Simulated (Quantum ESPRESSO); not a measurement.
# Monolayer InSe: surface electronic structure, part 6 of 6

Wanted: the bands by layer, the work function or ionisation potential, and valence spectra of monolayer InSe.

What experiments report for this system:
- Band energy, splitting at Gamma between upper valence band v and v1 (±3/2): 300 meV (micro-ARPES; exfoliated monolayer under graphene; 100 K; Graphene-covered monolayer; large uncertainty). “Indirect to direct gap crossover in two-dimensional InSe revealed by ARPES”, 2019, arxiv:1901.06943.

Quantum ESPRESSO 7.5; DFT, PBEsol, plane waves, ultrasoft GBRV pseudopotentials, scalar-relativistic (the session's first sound run).

So far. Step 2 (The crystal that the slab is cut from): At this level the gap is 0.32 eV on the k-mesh of the self-consistent run, which can miss the band edges.

## (9) With spin–orbit coupling

Level of this step: DFT, PBEsol, plane waves, norm-conserving PseudoDojo pseudopotentials, with spin-orbit coupling (Quantum ESPRESSO).

The bands are solved at chosen points on the fixed potential.

bands.in

```
&control
  calculation = 'bands'
  prefix = 'pes'
  outdir = './tmp'
  pseudo_dir = './pp'
  verbosity = 'high'
/
&system
  ibrav = 0
  nat = 4
  ntyp = 2
  ecutwfc = 86.0
  ecutrho = 344.0
  occupations = 'smearing'
  nbnd = 74
  smearing = 'fd'
  degauss = 0.00147
  noncolin = .true.
  lspinorb = .true.
/
&electrons
  conv_thr = 2.4e-08
  mixing_beta = 0.3
  electron_maxstep = 120
  mixing_mode = 'local-TF'
  diago_full_acc = .true.
/
ATOMIC_SPECIES
Se 78.9710 Se.upf
In 114.8180 In.upf
CELL_PARAMETERS angstrom
 3.999999720 0.000000000 0.000000000
 -1.999999860 3.464099750 0.000000000
 0.000000000 0.000000000 20.357710560
ATOMIC_POSITIONS crystal
Se 0.333333330 0.666666670 0.630373120
In 0.666666670 0.333333330 0.567715500
In 0.666666670 0.333333330 0.432348150
Se 0.333333330 0.666666670 0.369729060
K_POINTS crystal
61
 0.33333333 0.33333333 0.00000000 1
 0.31666667 0.31666667 0.00000000 1
 0.30000000 0.30000000 0.00000000 1
 0.28333333 0.28333333 0.00000000 1
 0.26666667 0.26666667 0.00000000 1
 0.25000000 0.25000000 0.00000000 1
 ! [... 53 more points ...]
 0.34166667 0.31666667 0.00000000 1
 0.33333333 0.33333333 0.00000000 1
```

The run is started by

```console
OMP_NUM_THREADS=1 mpirun -n 4 pw.x -nk 4 -in bands.in > bands.out
```

The log of the run:

```text
[banner, memory and clock lines left out]
Program PWSCF v.7.5 starts

          URL

     Atomic positions and unit cell read from directory:
     ./tmp/pes.save/

     Message from routine setup:
     using ibrav=0 with symmetry is DISCOURAGED, use correct ibrav instead

     G-vector sticks info

     bravais-lattice index     =            0
     lattice parameter (alat)  =       7.5589  a.u.
     unit-cell volume          =    1903.6008 (a.u.)^3
     number of atoms/cell      =            4
     number of atomic types    =            2
     number of electrons       =        58.00
     number of Kohn-Sham states=           74
     kinetic-energy cutoff     =      86.0000  Ry
     charge density cutoff     =     344.0000  Ry
     Exchange-correlation= PBESOL
                           (   1   4  10   8   0   0   0)
     Non magnetic calculation with spin-orbit

     celldm(1)=   7.558904  celldm(2)=   0.000000  celldm(3)=   0.000000
     celldm(4)=   0.000000  celldm(5)=   0.000000  celldm(6)=   0.000000

     crystal axes: (cart. coord. in units of alat)
               a(1) = (   1.000000   0.000000   0.000000 )
               a(2) = (  -0.500000   0.866025   0.000000 )
               a(3) = (   0.000000   0.000000   5.089428 )

     reciprocal axes: (cart. coord. in units 2 pi/alat)
               b(1) = (  1.000000  0.577351 -0.000000 )
               b(2) = (  0.000000  1.154701  0.000000 )
               b(3) = (  0.000000 -0.000000  0.196486 )

     PseudoPot. # 1 for Se read from file:
     ./pp/Se.upf
     Pseudo is Norm-conserving + core correction, Zval = 16.0
     Generated using ONCVPSP code by D. R. Hamann
     Using radial grid of 1214 points, 10 beta functions with:
                l(1) =   0
                l(2) =   0
                l(3) =   1
                l(4) =   1
                l(5) =   1
                l(6) =   1
                l(7) =   2
                l(8) =   2
                l(9) =   2
               l(10) =   2

     PseudoPot. # 2 for In read from file:
     ./pp/In.upf
     Pseudo is Norm-conserving + core correction, Zval = 13.0
     Generated using ONCVPSP code by D. R. Hamann
     Using radial grid of 1986 points, 10 beta functions with:
                l(1) =   0
                l(2) =   0
                l(3) =   1
                l(4) =   1
                l(5) =   1
                l(6) =   1
                l(7) =   2
                l(8) =   2
                l(9) =   2
               l(10) =   2

     atomic species   valence    mass     pseudopotential
     Se               16.00    78.97100     Se( 1.00)
     In               13.00   114.81800     In( 1.00)

      6 Sym. Ops. (no inversion) found

                                    s                        frac. trans.

      isym =  1     identity

 cryst.   s( 1) = (     1          0          0      )
                  (     0          1          0      )
                  (     0          0          1      )

 cart.    s( 1) = (  1.0000000  0.0000000  0.0000000 )
                  (  0.0000000  1.0000000  0.0000000 )
                  (  0.0000000  0.0000000  1.0000000 )

      isym =  2     120 deg rotation - cryst. axis [0,0,1]

 cryst.   s( 2) = (     0          1          0      )
                  (    -1         -1          0      )
                  (     0          0          1      )

 cart.    s( 2) = ( -0.5000000 -0.8660258  0.0000000 )
                  (  0.8660250 -0.5000000  0.0000000 )
                  (  0.0000000  0.0000000  1.0000000 )

      isym =  3     120 deg rotation - cryst. axis [0,0,-1]

 cryst.   s( 3) = (    -1         -1          0      )
                  (     1          0          0      )
                  (     0          0          1      )

 cart.    s( 3) = ( -0.5000000  0.8660258  0.0000000 )
                  ( -0.8660250 -0.5000000  0.0000000 )
                  (  0.0000000  0.0000000  1.0000000 )

      isym =  4     inv. 180 deg rotation - cart. axis [1,0,0]

 cryst.   s( 4) = (    -1          0          0      )
                  (     1          1          0      )
                  (     0          0          1      )

 cart.    s( 4) = ( -1.0000000  0.0000000  0.0000000 )
                  (  0.0000000  1.0000000  0.0000000 )
                  (  0.0000000  0.0000000  1.0000000 )

      isym =  5     inv. 180 deg rotation - cryst. axis [0,1,0]

 cryst.   s( 5) = (     1          1          0      )
                  (     0         -1          0      )
                  (     0          0          1      )

 cart.    s( 5) = (  0.5000000  0.8660258  0.0000000 )
                  (  0.8660250 -0.5000000  0.0000000 )
                  (  0.0000000  0.0000000  1.0000000 )

      isym =  6     inv. 180 deg rotation - cryst. axis [1,1,0]

 cryst.   s( 6) = (     0         -1          0      )
                  (    -1          0          0      )
                  (     0          0          1      )

 cart.    s( 6) = (  0.5000000 -0.8660258  0.0000000 )
                  ( -0.8660250 -0.5000000  0.0000000 )
                  (  0.0000000  0.0000000  1.0000000 )

   Cartesian axes

     site n.     atom                  positions (alat units)
         1        Se     tau(   1) = (  -0.0000000   0.5773500   3.2082386  )
         2        In     tau(   2) = (   0.5000000   0.2886750   2.8893472  )
         3        In     tau(   3) = (   0.5000000   0.2886750   2.2004048  )
         4        Se     tau(   4) = (  -0.0000000   0.5773500   1.8817094  )

   Crystallographic axes

     site n.     atom                  positions (cryst. coord.)
         1        Se     tau(   1) = (  0.3333333  0.6666667  0.6303731  )
         2        In     tau(   2) = (  0.6666667  0.3333333  0.5677155  )
         3        In     tau(   3) = (  0.6666667  0.3333333  0.4323481  )
         4        Se     tau(   4) = (  0.3333333  0.6666667  0.3697291  )

     number of k points=    61  Fermi-Dirac smearing, width (Ry)=  0.0015
                       cart. coord. in units 2pi/alat
        k(    1) = (   0.3333333   0.5773505   0.0000000), wk =   0.0163934
        k(    2) = (   0.3166667   0.5484830   0.0000000), wk =   0.0163934
        k(    3) = (   0.3000000   0.5196155   0.0000000), wk =   0.0163934
        k(    4) = (   0.2833333   0.4907480   0.0000000), wk =   0.0163934
        k(    5) = (   0.2666667   0.4618804   0.0000000), wk =   0.0163934
        k(    6) = (   0.2500000   0.4330129   0.0000000), wk =   0.0163934
        k(    7) = (   0.2333333   0.4041454   0.0000000), wk =   0.0163934
        k(    8) = (   0.2166667   0.3752779   0.0000000), wk =   0.0163934
        k(    9) = (   0.2000000   0.3464103   0.0000000), wk =   0.0163934
        k(   10) = (   0.1833333   0.3175428   0.0000000), wk =   0.0163934
        k(   11) = (   0.1666667   0.2886753   0.0000000), wk =   0.0163934
        k(   12) = (   0.1500000   0.2598077   0.0000000), wk =   0.0163934
        k(   13) = (   0.1333333   0.2309402   0.0000000), wk =   0.0163934
        k(   14) = (   0.1166667   0.2020727   0.0000000), wk =   0.0163934
        k(   15) = (   0.1000000   0.1732052   0.0000000), wk =   0.0163934
        k(   16) = (   0.0833333   0.1443376   0.0000000), wk =   0.0163934
[...]
cryst. coord.
[...]
k(   54) = (   0.3916667   0.2166667   0.0000000), wk =   0.0163934
        k(   55) = (   0.3833333   0.2333333   0.0000000), wk =   0.0163934
        k(   56) = (   0.3750000   0.2500000   0.0000000), wk =   0.0163934
        k(   57) = (   0.3666667   0.2666667   0.0000000), wk =   0.0163934
        k(   58) = (   0.3583333   0.2833333   0.0000000), wk =   0.0163934
        k(   59) = (   0.3500000   0.3000000   0.0000000), wk =   0.0163934
        k(   60) = (   0.3416667   0.3166667   0.0000000), wk =   0.0163934
        k(   61) = (   0.3333333   0.3333333   0.0000000), wk =   0.0163934

     Dense  grid:   205187 G-vectors     FFT dimensions: (  45,  45, 240)

     Dynamical RAM for                 wfc:      57.90 MB

     Dynamical RAM for     wfc (w. buffer):      57.90 MB

     Dynamical RAM for           str. fact:       6.26 MB

     Dynamical RAM for           local pot:       0.00 MB

     Dynamical RAM for          nlocal pot:      53.20 MB

     Dynamical RAM for                qrad:       7.80 MB

     Dynamical RAM for          rho,v,vnew:      82.07 MB

     Dynamical RAM for           G-vectors:      13.31 MB

     Dynamical RAM for          h,s,v(r/c):       1.00 MB

     Dynamical RAM for          <psi|beta>:       0.31 MB

     Dynamical RAM for                 psi:     115.79 MB

     Dynamical RAM for                hpsi:     115.79 MB

     Dynamical RAM for      wfcinit/wfcrot:      86.97 MB

     The potential is recalculated from file :
     ./tmp/pes.save/charge-density

     Starting wfcs are   72 randomized atomic wfcs +    2 random wfcs

     Band Structure Calculation
     Davidson diagonalization with overlap

     Computing kpt #:     1  of    16 on this pool

     Computing kpt #:     2  of    16 on this pool

     Computing kpt #:     3  of    16 on this pool

     Computing kpt #:     4  of    16 on this pool

     Computing kpt #:     5  of    16 on this pool

     Computing kpt #:     6  of    16 on this pool

     Computing kpt #:     7  of    16 on this pool

     Computing kpt #:     8  of    16 on this pool

     Computing kpt #:     9  of    16 on this pool

     Computing kpt #:    10  of    16 on this pool

     Computing kpt #:    11  of    16 on this pool

     Computing kpt #:    12  of    16 on this pool

     Computing kpt #:    13  of    16 on this pool

     Computing kpt #:    14  of    16 on this pool

     Computing kpt #:    15  of    16 on this pool

     Computing kpt #:    16  of    16 on this pool

     ethr =  4.14E-11,  avg # of iterations = 72.3

     End of band structure calculation

          k = 0.3333 0.5774 0.0000 ( 25647 PWs)   bands (ev):

   -47.9858 -47.9858 -47.9839 -47.9839 -47.9393 -47.9393 -47.9376 -47.9376
   -47.1011 -47.1011 -47.0991 -47.0991 -47.0614 -47.0614 -47.0596 -47.0596
   -47.0412 -47.0412 -47.0395 -47.0395 -15.1290 -15.1086 -15.1080 -15.0940
   -15.0254 -14.9471 -14.9154 -14.9062 -14.4608 -14.2919 -14.2897 -14.2877
   -14.1735 -14.0779 -14.0584 -14.0584 -14.0168 -14.0107 -13.8968 -13.8866
   -11.9877 -11.9614 -11.9051 -11.8938  -6.2626  -6.1990  -5.4926  -5.3898
    -3.9548  -3.9102  -3.6342  -3.5526  -2.5422  -2.4694  -2.0422  -1.9858
    -1.8841  -1.7917   1.7814   1.8019   2.4512   2.5894   3.2872   3.3847
     4.2922   4.3876   5.6963   5.8527   6.7595   6.8834   6.9677   7.0077
     7.3572   7.3719

          k = 0.3167 0.5485 0.0000 ( 25659 PWs)   bands (ev):

   -47.9858 -47.9858 -47.9839 -47.9839 -47.9393 -47.9393 -47.9376 -47.9376
   -47.1011 -47.1011 -47.0991 -47.0991 -47.0614 -47.0614 -47.0596 -47.0596
   -47.0412 -47.0412 -47.0395 -47.0395 -15.1292 -15.1082 -15.1070 -15.0937
   -15.0252 -14.9470 -14.9161 -14.9065 -14.4597 -14.2922 -14.2892 -14.2871
   -14.1736 -14.0773 -14.0600 -14.0579 -14.0169 -14.0102 -13.8969 -13.8867
   -11.9940 -11.9677 -11.9109 -11.8996  -6.2629  -6.2008  -5.4915  -5.3909
    -3.9308  -3.8873  -3.6081  -3.5286  -2.5677  -2.5019  -2.0452  -1.9911
[...]
7.3278   7.3442

          k = 0.3000 0.5196 0.0000 ( 25669 PWs)   bands (ev):

[...]
7.2611   7.2766

          k = 0.2833 0.4907 0.0000 ( 25663 PWs)   bands (ev):

[...]
7.1777   7.1887

          k = 0.2667 0.4619 0.0000 ( 25671 PWs)   bands (ev):

[...]
7.0764   7.0829

          k = 0.2500 0.4330 0.0000 ( 25659 PWs)   bands (ev):

[...]
6.9433   6.9474

          k = 0.2333 0.4041 0.0000 ( 25647 PWs)   bands (ev):

[...]
6.7810   6.8402

          k = 0.2167 0.3753 0.0000 ( 25645 PWs)   bands (ev):

[...]
6.7169   6.7752

          k = 0.2000 0.3464 0.0000 ( 25651 PWs)   bands (ev):

[...]
6.6346   6.6527

          k = 0.1833 0.3175 0.0000 ( 25631 PWs)   bands (ev):

[...]
6.4311   6.4712

          k = 0.1667 0.2887 0.0000 ( 25615 PWs)   bands (ev):

[...]
6.2153   6.2589

          k = 0.1500 0.2598 0.0000 ( 25615 PWs)   bands (ev):

[...]
6.0178   6.0652

          k = 0.1333 0.2309 0.0000 ( 25611 PWs)   bands (ev):

[...]
5.8410   5.8942

          k = 0.1167 0.2021 0.0000 ( 25603 PWs)   bands (ev):

[...]
5.6874   5.7516

          k = 0.1000 0.1732 0.0000 ( 25591 PWs)   bands (ev):

[...]
5.5823   5.6576

          k = 0.0833 0.1443 0.0000 ( 25583 PWs)   bands (ev):

[...]
5.6237   5.6496

[...]
k = 0.4583 0.3608 0.0000 ( 25650 PWs)   bands (ev):

[...]
7.3870   7.4281

          k = 0.4500 0.3753 0.0000 ( 25648 PWs)   bands (ev):

[...]
7.4093   7.4498

          k = 0.4417 0.3897 0.0000 ( 25666 PWs)   bands (ev):

[...]
7.4304   7.4704

          k = 0.4333 0.4041 0.0000 ( 25666 PWs)   bands (ev):

[...]
7.4494   7.4889

          k = 0.4250 0.4186 0.0000 ( 25660 PWs)   bands (ev):

[...]
7.4640   7.5027

          k = 0.4167 0.4330 0.0000 ( 25661 PWs)   bands (ev):

[...]
7.4711   7.5086

          k = 0.4083 0.4474 0.0000 ( 25657 PWs)   bands (ev):

[...]
7.4675   7.5033

          k = 0.4000 0.4619 0.0000 ( 25629 PWs)   bands (ev):

[...]
-47.1011 -47.1011 -47.0991 -47.0991 -47.0614 -47.0614 -47.0596 -47.0596
   -47.0413 -47.0412 -47.0395 -47.0395 -15.1294 -15.1038 -15.0981 -15.0936
   -15.0208 -14.9461 -14.9282 -14.9116 -14.4419 -14.3029 -14.2810 -14.2732
   -14.1769 -14.0808 -14.0668 -14.0546 -14.0182 -14.0041 -13.8969 -13.8881
   -12.0532 -12.0300 -11.9663 -11.9561  -6.3074  -6.2625  -5.5380  -5.4676
    -3.6204  -3.5930  -3.2089  -3.1616  -2.6947  -2.6566  -2.0883  -2.0399
    -1.7414  -1.6816   1.9245   1.9261   2.2808   2.3876   3.4181   3.5131
     4.2788   4.3231   4.8578   4.9420   5.8871   5.9366   7.0273   7.0300
     7.4508   7.4849

[... further rows ...]
```

Wall time 17 min (4 MPI ranks of Intel Xeon Platinum 8488C (Sapphire Rapids), shared host).

This step gave:

| Item | Value |
| --- | --- |
| gap on the path | 1.592 eV |
| least direct gap on the path | 1.635 eV |
| valence top on path | 0.0102 eV |

The electronic bands at the labelled points (eV, zero at the valence-band maximum; v1 is the highest filled band, c1 the lowest empty one):

| point | v4 | v3 | v2 | v1 | c1 | c2 | c3 | c4 |
| --- | --- | --- | --- | --- | --- | --- | --- | --- |
| K | -1.35 | -1.30 | -1.20 | -1.10 | 2.47 | 2.49 | 3.14 | 3.28 |
| Γ | -0.28 | -0.28 | -0.03 | -0.03 | 1.60 | 1.60 | 2.74 | 2.74 |
| M | -1.43 | -1.43 | -0.97 | -0.97 | 2.22 | 2.22 | 2.36 | 2.36 |
| K | -1.35 | -1.30 | -1.20 | -1.10 | 2.47 | 2.49 | 3.14 | 3.28 |

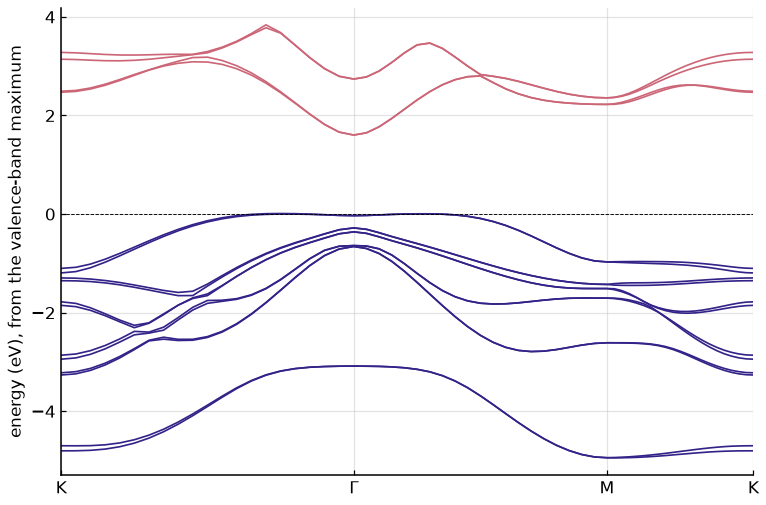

Electronic bands along the path; lines of filled and empty bands in two colours.

On this path the gap is indirect, 1.59 eV, with the valence top between K and Γ and the conduction bottom at Γ. The least direct gap is 1.64 eV.

## (10) Outcome

```
ionisation potential          : 5.99 eV
electron affinity (Kohn–Sham) : 4.38 eV
```

**Reading.** The valence top of monolayer InSe lies 5.99 eV below the vacuum and the lowest empty level 4.38 eV without spin–orbit coupling (5.97 and 4.37 eV with it). The gap on the path is indirect, from a point between K and Γ to Γ; with spin–orbit coupling it is indirect, from a point between K and Γ to Γ, 1.59 eV. The scalar-relativistic gap is 1.28 eV wider than in the crystal as given, the usual direction, since the bands that disperse along the stacking narrow in few sheets; relaxation of the sheet may add to it. No difference from the measured values is worked out, since they weren't matched one to one with these outputs. The affinity uses the Kohn–Sham gap, which is too small, so the true affinity is lower and the true ionisation potential usually higher.

[Logs are printed without paths, hosts, clocks, repeated set-up lines and the standing remarks that a program may print on its own settings, such as how far it seeks lower states.]

[Hosts, paths, dates, database ids (printed as entryN), source tags and the programs' standing remarks are cut or masked in the printed files.]

[Maps of the electrostatic potential energy from the unnamed code leave out the sawtooth potential of an applied field or a dipole correction, so their vacuum need not be flat; work functions include it.]
